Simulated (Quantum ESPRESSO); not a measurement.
Consider CdF2, space group Fm-3m.

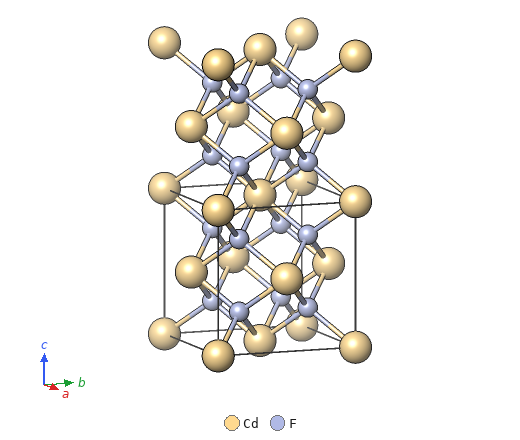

The structure (cadmium orange, fluorine light blue). 1×1×2 conventional cells are drawn. Some periodic images of atoms are drawn too.

It takes space group Fm-3m (No. 225, cubic). Conventional cell: a = 5.298 Å, b = 5.298 Å, c = 5.298 Å, α = 90.00°, β = 90.00°, γ = 90.00°. Cd has 8 F at 2.29 Å nearest. Nearest to F lie 4 Cd at 2.29 Å. Farther neighbours and most contacts between anions are not listed.

```cif
data_structure
_symmetry_space_group_name_H-M 'P 1'
_symmetry_Int_Tables_number 1
_cell_length_a 3.7462
_cell_length_b 3.7462
_cell_length_c 3.7462
_cell_angle_alpha 60.000
_cell_angle_beta 60.000
_cell_angle_gamma 60.000
_cell_volume 37.18
loop_
_atom_site_label
_atom_site_type_symbol
_atom_site_fract_x
_atom_site_fract_y
_atom_site_fract_z
_atom_site_occupancy
Cd1 Cd 0.00000 0.00000 0.00000 1
F2 F 0.75000 0.75000 0.75000 1
F3 F 0.25000 0.25000 0.25000 1
```

Level of theory: DFT LDA, scalar-relativistic, plane waves, PseudoDojo norm-conserving pseudopotentials, in Quantum ESPRESSO 7.5. Run with cutoff 112 Ry, 8×8×8 k-mesh, fixed occupations, acoustic sum rule “simple”.

Degenerate modes summed, no LO-TO term.

**Question.** Give the infrared spectrum at this level of theory.

3 atoms give 6 optical modes at Γ; symmetry groups them and decides which can show, and 1 distinct line is stronger than 1 % of the strongest. The crystal has an inversion centre, so only odd (u) modes absorb infrared light. The strongest infrared line lies at 238 cm⁻¹ (T1u).

Infrared lines, with heights relative to the strongest:

```csv
position (cm⁻¹),lines merged,label,"IR intensity, relative"
238,3,T1u,100
319,3,T2g,0.0
```

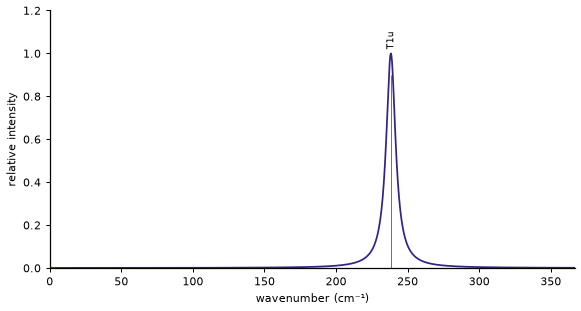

The infrared spectrum, broadened with Lorentzians of width 8 cm⁻¹; bars mark the lines.

Wall times in the study that this comes from, which may hold more runs than are used here (LDA, CdF2, 3 atoms, k-mesh 8×8×8, cutoff 112 Ry), on shared hosts:

| program | run | hardware | wall time |
| --- | --- | --- | --- |
| Quantum ESPRESSO's pw.x | SCF | 4 MPI ranks of Arm Neoverse V2 | 14 s |
| Quantum ESPRESSO's ph.x | phonons by linear response | 4 MPI ranks of Arm Neoverse V2 | 7.4 min |
| Quantum ESPRESSO's dynmat.x | zone-centre modes, IR and Raman | 1 thread of Arm Neoverse V2 | 0.51 s |

Each time is that of one step. Some steps read the files of earlier runs, which need not all be listed here.

[Host names and launcher messages were left out of these logs when they were recorded.]

[Logs are printed without paths, hosts, clocks, repeated set-up lines and the standing remarks that a program may print on its own settings, such as how far it seeks lower states.]

[Hosts, paths, dates, database ids (printed as entryN), source tags and the programs' standing remarks are cut or masked in the printed files.]
